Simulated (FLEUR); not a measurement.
# Magnetic state of GdS from several starts

Wanted: the moments of GdS and the energy of each order that was tried.

Program: FLEUR MaX-R8.1. Level of theory: PBE with U = 6.7 eV, J = 0.7 eV on Gd f; all-electron FLAPW, Dirac cores, scalar-relativistic bands. Results are calculated unless marked as measured.

## (1) The starting structure

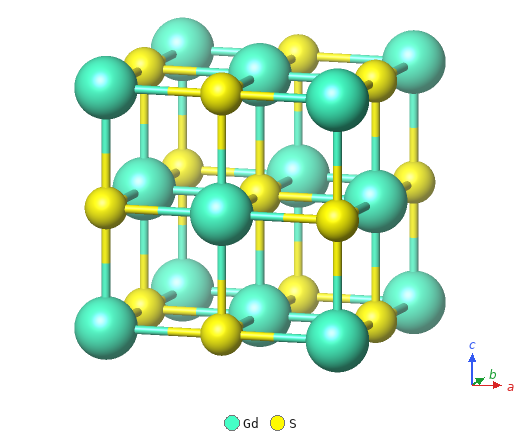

The starting structure, seen slightly off an axis (gadolinium teal, sulfur yellow). This picture shows the conventional cell, with its axes. Some periodic images of atoms are drawn too.

As a file:

```
Gd S
1.0
     0.00000    2.79560    2.79560
     2.79560    0.00000    2.79560
     2.79560    2.79560    0.00000
Gd S
1 1
Direct
  0.00000 0.00000 0.00000
  0.50000 0.50000 0.50000
```

The cell comes from a database of computed structures and need not be the stable phase.

## (2) Order 1, typed as ferro +

The parallel start comes first: it shows whether parallel moments hold. The U counters the self-interaction that shrinks the moments of a localised shell.

The file n_mmp_mat seeds the f occupations with whole cubic orbitals by Hund's first rule, so that the U acts from the first pass. inpgen writes inp.xml from crystal.txt; cutoffs, mixing, functional, smearing and local orbitals are then set in the file. The k list default-1 (kpts.xml, not shown) is a Γ-centred 6×6×6 mesh; where the ranks do not divide the number of points, some are split in two of half the weight.

inp.xml

```
<?xml version="1.0" encoding="UTF-8" standalone="no"?>
<fleurInput fleurInputVersion="0.39">
   <comment>
      GdS
   </comment>
   <calculationSetup>
      <cutoffs Kmax="3.69" Gmax="11.1" GmaxXC="11.1" numbands="0"/>
      <scfLoop itmax="130" minDistance="0.0001" maxIterBroyd="15" imix="Anderson" alpha="0.05" precondParam="0.0" spinf="2.0" sdNocoIR="T"/>
      <coreElectrons ctail="T" frcor="F" kcrel="0" coretail_lmax="0"/>
      <xcFunctional name="pbe" relativisticCorrections="F"/>
      <magnetism jspins="2"/>
      <soc l_soc="F" theta="0.0" phi="0.0" spav="F"/>
      <expertModes spex="0" secvar="F"/>
      <geometryOptimization l_f="F" forcealpha="1.0" forcemix="BFGS" epsdisp="0.00001" epsforce="0.00001"/>
      <ldaU l_linMix="F" mixParam="0.05" spinf="1.0"/>
   </calculationSetup>
   <cell>
      <bzIntegration valenceElectrons="24.0" mode="hist" fermiSmearingEnergy="0.00183747">
         <kPointListSelection listName="default-1"/>
         <xi:include xmlns:xi="http://www.w3.org/2001/XInclude" href="kpts.xml"> </xi:include>
      </bzIntegration>
      <xi:include xmlns:xi="http://www.w3.org/2001/XInclude" href="sym.xml"> </xi:include>
      <bulkLattice scale="1.0">
         <bravaisMatrix>
            <row-1>    0.0000000000000000     5.2829153233779733     5.2829153233779733</row-1>
            <row-2>    5.2829153233779733     0.0000000000000000     5.2829153233779733</row-2>
            <row-3>    5.2829153233779733     5.2829153233779733     0.0000000000000000</row-3>
         </bravaisMatrix>
      </bulkLattice>
   </cell>
   <atomSpecies>
      <species name="Gadolinium7.000" element="Gd" atomicNumber="64">
         <mtSphere radius="2.8" gridPoints="925" logIncrement="0.014"/>
         <atomicCutoffs lmax="10" lnonsphr="8"/>
         <electronConfig flipSpins="F">
            <coreConfig>(1s1/2) (2s1/2) (2p1/2) (2p3/2) (3s1/2) (3p1/2) (3p3/2) (4s1/2) (3d3/2) (3d5/2) (4p1/2) (4p3/2) (4d3/2) (4d5/2)</coreConfig>
            <valenceConfig>(5s1/2) (5p1/2) (5p3/2) (6s1/2) (4f5/2) (4f7/2) (5d3/2) (5d5/2)</valenceConfig>
            <stateOccupation state="(4f5/2)" spinUp="2.5" spinDown="0.5"/>
            <stateOccupation state="(4f7/2)" spinUp="4.0" spinDown="0.0"/>
            <stateOccupation state="(5d3/2)" spinUp="0.4" spinDown="0.0"/>
            <stateOccupation state="(5d5/2)" spinUp="0.6" spinDown="0.0"/>
         </electronConfig>
         <energyParameters s="6" p="6" d="5" f="4"/>
         <ldaU l="3" U="6.7" J="0.7" l_amf="F"/>
         <lo type="SCLO" l="0" n="5" eDeriv="0"/>
         <lo type="SCLO" l="1" n="5" eDeriv="0"/>
      </species>
      <species name="Sulfur (S)" element="S" atomicNumber="16">
         <mtSphere radius="2.03" gridPoints="671" logIncrement="0.017"/>
         <atomicCutoffs lmax="8" lnonsphr="6"/>
         <electronConfig flipSpins="F">
            <coreConfig>(1s1/2) (2s1/2) (2p1/2) (2p3/2)</coreConfig>
            <valenceConfig>(3s1/2) (3p1/2) (3p3/2)</valenceConfig>
            <stateOccupation state="(3p1/2)" spinUp="0.666667" spinDown="0.666667"/>
            <stateOccupation state="(3p3/2)" spinUp="1.333333" spinDown="1.333333"/>
         </electronConfig>
         <energyParameters s="3" p="3" d="3" f="4"/>
      </species>
   </atomSpecies>
   <atomGroups>
      <atomGroup species="Gadolinium7.000">
         <relPos label="                   1">.0000000000 .0000000000 .0000000000</relPos>
         <force calculate="T" relaxXYZ="TTT"/>
      </atomGroup>
      <atomGroup species="Sulfur (S)">
         <relPos label="                   2">1.000/2.000 1.000/2.000 1.000/2.000</relPos>
         <force calculate="T" relaxXYZ="TTT"/>
      </atomGroup>
   </atomGroups>
   <output dos="F" band="F" slice="F">
      <bandDOS minEnergy="-.5*Htr" maxEnergy="0.5*Htr" sigma="0.015" storeEVData="T"/>
      <plotting iplot="0" polar="F">
         <plot TwoD="T" vec1="  1.0  0.0  0.0" vec2="  0.0  1.0  0.0" vec3="  0.0  0.0  1.0" zero="  0.0  0.0  0.0" file="plot"/>
      </plotting>
      <moessbauerParams electricFieldGradient="F" isomerShift="F" coreHyperfine="F" valenceHyperfine="F"/>
   </output>
</fleurInput>
```

crystal.txt

```
GdS
&input film=F cartesian=F /
0.00000000000  2.79559839630  2.79559839630
2.79559839630  0.00000000000  2.79559839630
2.79559839630  2.79559839630  0.00000000000
1.8897261246
1.0 1.0 1.0

2
64 0.00000000000  0.00000000000  0.00000000000 : 7.000
16 0.50000000000  0.50000000000  0.50000000000

&kpt div1=6 div2=6 div3=6 gamma=T /
```

Launch:

```bash
> OMP_NUM_THREADS=1 inpgen -f crystal.txt > inpgen.log  # inp.xml is then edited as shown
> OMP_NUM_THREADS=1 mpirun -n 4 fleur_MPI > fleur.log
```

Log:

```text
Welcome to FLEUR        (www.flapw.de)
      MaX-Release 8.1          (www.max-centre.eu)

 ========== k-point set info ==========
 Selected k-point list: default-1
 k-point list type: mesh
 6 x 6 x 6
 Number of k points: 16

 ------------Calculation Setup---------------------------
 Number of MPI-tasks      :            4
 Number of PE/node        :            4
 Number of OMP-threads    :            1
 k-points in parallel     :            4
 pe's per k-point         :            1
 No of k-point loops      :            4
 Eigenvalue solver        :       lapack
 Number of basis functions:          274
 Approximate size of matrices (H+S) per k-point:         0.001 GB
 --------------------------------------------------------
 Iteration:     1   Distance:      23.64088302 me/bohr^3
 Iteration:     2   Distance:      22.59997544 me/bohr^3
 Iteration:     3   Distance:       7.23493815 me/bohr^3
 Iteration:     4   Distance:       3.40373165 me/bohr^3
 Iteration:     5   Distance:       1.40998169 me/bohr^3
 Iteration:     6   Distance:       0.26590860 me/bohr^3
 Iteration:     7   Distance:       0.26627399 me/bohr^3
 Iteration:     8   Distance:       0.07789620 me/bohr^3
 Iteration:     9   Distance:       0.02713618 me/bohr^3
 Iteration:    10   Distance:       0.01821773 me/bohr^3
 Iteration:    11   Distance:       0.00313083 me/bohr^3
 Iteration:    12   Distance:       0.00259659 me/bohr^3
 Iteration:    13   Distance:       0.00040796 me/bohr^3
 Iteration:    14   Distance:       0.00038228 me/bohr^3
 Iteration:    15   Distance:       0.00004814 me/bohr^3

 ********************************************************************
 Run finished successfully
 Stop message:
   all done
 ********************************************************************

--- out.xml (last complete iteration) ---
<iteration numberForCurrentRun="   15" overallNumber="   15">
         [... left out ...]
         <bandgap value="0.0000000000" units="eV"/>
         <sumValenceSingleParticleEnergies value="-3.4676150639" units="Htr"/>
         <FermiEnergy value="0.3862941235" units="Htr"/>
         <valenceDensity>
            <mtCharges spin="1">
               <mtCharge atomType="1" total="11.5842601" s="1.0671819" p="2.9984415" d="0.5240131" f="6.9882566"/>
               <mtCharge atomType="2" total="2.0188531" s="0.6874320" p="1.3022758" d="0.0277328" f="0.0011648"/>
            </mtCharges>
            <mtCharges spin="2">
               <mtCharge atomType="1" total="4.5200254" s="1.0596609" p="2.9763765" d="0.4174054" f="0.0600503"/>
               <mtCharge atomType="2" total="2.0597814" s="0.6921022" p="1.3413887" d="0.0252002" f="0.0009232"/>
            </mtCharges>
            <spinDependentCharge spin="1" total="15.5402652" interstitial="1.9371521" mtSpheres="13.6031132"/>
            <spinDependentCharge spin="2" total="8.4597348" interstitial="1.8799279" mtSpheres="6.5798068"/>
            <totalCharge value="24.0000000000"/>
         </valenceDensity>
         [... left out ...]
         <allElectronCharges>
            <spinDependentCharge spin="1" total="43.5402652" interstitial="1.9372655" mtSpheres="41.6029997"/>
            <spinDependentCharge spin="2" total="36.4597348" interstitial="1.8800428" mtSpheres="34.5796920"/>
            <totalCharge value="79.9999999874"/>
         </allElectronCharges>
         <magneticMomentsInMTSpheres units="muBohr">
            <globalMagMoment atomType="1" vec="0.00000   0.00000   7.06424"/>
            <localMagMoment atomType="1" vec="0.00000   0.00000   7.06424"/>
            <globalMagMoment atomType="2" vec="0.00000   0.00000  -0.04093"/>
            <localMagMoment atomType="2" vec="0.00000   0.00000  -0.04093"/>
         </magneticMomentsInMTSpheres>
         <moessbauerParams unitsHFF="kG" unitsIS="e/bohr^3" unitsEFG="Htr/bohr^2">
         </moessbauerParams>
         <totalEnergy value="   -11679.8973471978" units="Htr">
            <sumOfEigenvalues value="    -7162.7061551704">
               <coreElectrons value="-7159.2385401065"/>
               <valenceElectrons value="-3.4676150639"/>
            </sumOfEigenvalues>
            <densityCoulombPotentialIntegral value="-19504.6258103040"/>
            <densityEffectivePotentialIntegral value="-19865.2310597726"/>
            <chargeDenXCDenIntegral value="-276.1582280596"/>
            <FockExchangeEnergyValence value="0.0000000000"/>
            <FockExchangeEnergyCore value="0.0000000000"/>
            <atomTypeDependentContributions atomType="1">
               <electronNucleiInteractionDifferentMTs value="13843.5279047669"/>
               <MadelungTerm value="-30.9028995443"/>
            </atomTypeDependentContributions>
            <atomTypeDependentContributions atomType="2">
               <electronNucleiInteractionDifferentMTs value="470.8386405989"/>
               <MadelungTerm value="-9.4508950132"/>
            </atomTypeDependentContributions>
            <dftUCorrection value="-0.7692213348"/>
            <tkbTimesEntropy value="0.0001576214"/>
            <freeEnergy value="-11679.8975048193"/>
            <extrapolationTo0K value="-11679.8974260085"/>
         </totalEnergy>
         <ldaUDensityMatrix>
            <densityMatrixFor spin="1" atomType="1" uIndex="1" l="3" U="6.70000000" J="0.70000000">
               (+0.99926,+0.00000) (+0.00000,+0.00000) (+0.00000,+0.00000) (+0.00000,+0.00000) (+0.00194,+0.00000) (+0.00000,+0.00000) (+0.00000,+0.00000)
               (+0.00000,+0.00000) (+0.99622,+0.00000) (+0.00000,+0.00000) (+0.00000,+0.00000) (+0.00000,+0.00000) (+0.00053,+0.00000) (+0.00000,+0.00000)
               (+0.00000,+0.00000) (+0.00000,+0.00000) (+0.99826,+0.00000) (+0.00000,+0.00000) (+0.00000,+0.00000) (+0.00000,+0.00000) (+0.00194,+0.00000)
               (+0.00000,+0.00000) (+0.00000,+0.00000) (+0.00000,+0.00000) (+1.00077,+0.00000) (+0.00000,+0.00000) (+0.00000,+0.00000) (+0.00000,+0.00000)
               (+0.00194,+0.00000) (+0.00000,+0.00000) (+0.00000,+0.00000) (+0.00000,+0.00000) (+0.99826,+0.00000) (+0.00000,+0.00000) (+0.00000,+0.00000)
               (+0.00000,+0.00000) (+0.00053,+0.00000) (+0.00000,+0.00000) (+0.00000,+0.00000) (+0.00000,+0.00000) (+0.99622,+0.00000) (+0.00000,+0.00000)
               (+0.00000,+0.00000) (+0.00000,+0.00000) (+0.00194,+0.00000) (+0.00000,+0.00000) (+0.00000,+0.00000) (+0.00000,+0.00000) (+0.99926,+0.00000)
            </densityMatrixFor>
            <densityMatrixFor spin="2" atomType="1" uIndex="1" l="3" U="6.70000000" J="0.70000000">
               (+0.01047,+0.00000) (+0.00000,+0.00000) (+0.00000,+0.00000) (+0.00000,+0.00000) (+0.00416,+0.00000) (+0.00000,+0.00000) (+0.00000,+0.00000)
               (+0.00000,+0.00000) (+0.00439,+0.00000) (+0.00000,+0.00000) (+0.00000,+0.00000) (+0.00000,+0.00000) (+0.00070,+0.00000) (+0.00000,+0.00000)
               (+0.00000,+0.00000) (+0.00000,+0.00000) (+0.00832,+0.00000) (+0.00000,+0.00000) (+0.00000,+0.00000) (+0.00000,+0.00000) (+0.00416,+0.00000)
               (+0.00000,+0.00000) (+0.00000,+0.00000) (+0.00000,+0.00000) (+0.01369,+0.00000) (+0.00000,+0.00000) (+0.00000,+0.00000) (+0.00000,+0.00000)
               (+0.00416,+0.00000) (+0.00000,+0.00000) (+0.00000,+0.00000) (+0.00000,+0.00000) (+0.00832,+0.00000) (+0.00000,+0.00000) (+0.00000,+0.00000)
               (+0.00000,+0.00000) (+0.00070,+0.00000) (+0.00000,+0.00000) (+0.00000,+0.00000) (+0.00000,+0.00000) (+0.00439,+0.00000) (+0.00000,+0.00000)
               (+0.00000,+0.00000) (+0.00000,+0.00000) (+0.00416,+0.00000) (+0.00000,+0.00000) (+0.00000,+0.00000) (+0.00000,+0.00000) (+0.01047,+0.00000)
            </densityMatrixFor>
         </ldaUDensityMatrix>
         <ldaUDensityMatrixConvergence>
            <distance spin="1" distance="0.000000"/>
            <distance spin="2" distance="0.000001"/>
         </ldaUDensityMatrixConvergence>
         <densityConvergence units="me/bohr^3">
            <chargeDensity spin="1" distance="0.0000373646"/>
            <chargeDensity spin="2" distance="0.0000239186"/>
            <overallChargeDensity distance="0.0000402422"/>
            <spinDensity distance="0.0000481351"/>
         </densityConvergence>
      </iteration>
```

Elapsed: 9.7 s, on 4 MPI ranks of Intel Xeon Platinum 8488C (Sapphire Rapids), shared host; peak memory 0.21 GiB.

Spin moment in the muffin-tin sphere by atom:

```
atom  spin moment in the muffin-tin sphere (μB)
 Gd1                                       7.06
  S2                                      -0.04
```

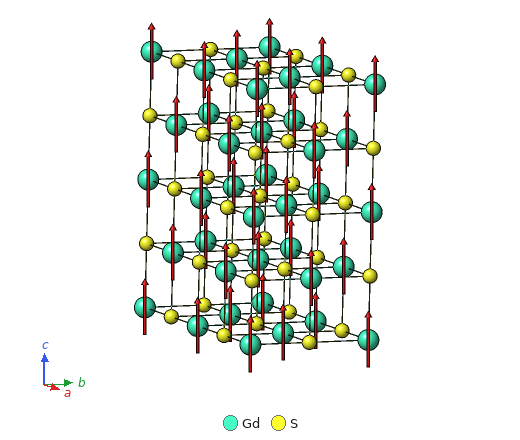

Spin moment in the muffin-tin sphere as arrows, the longest 7.06 μB. Up and down stand for the sign. Arrows give size and sign along the axis of quantisation, drawn up and down the page. 2×1×2 conventional cells are drawn. Some periodic images of atoms are drawn too.

Numbers from this step:

| Property | Result |
| --- | --- |
| free energy | -317826.2023 eV |
| program's band gap on this mesh (in a metal only a level spacing) | 0 eV |
| magnetization | 7.080 μB |
| final state | ferromagnetic |

After 15 cycles the largest moment stands at 7.06 μB.

(Part 1 of 3 ends here.)

[Logs and program files are shortened in this print: banners, set-up blocks, solver, clock and traceback lines can be left out without a mark of their own.]

[Logs are printed without paths, hosts, clocks, repeated set-up lines and the standing remarks that a program may print on its own settings, such as how far it seeks lower states.]

[Hosts, paths, dates, database ids (printed as entryN), source tags and the programs' standing remarks are cut or masked in the printed files.]

[Where a cell is said to come from a database of computed structures, the database is the Materials Project.]
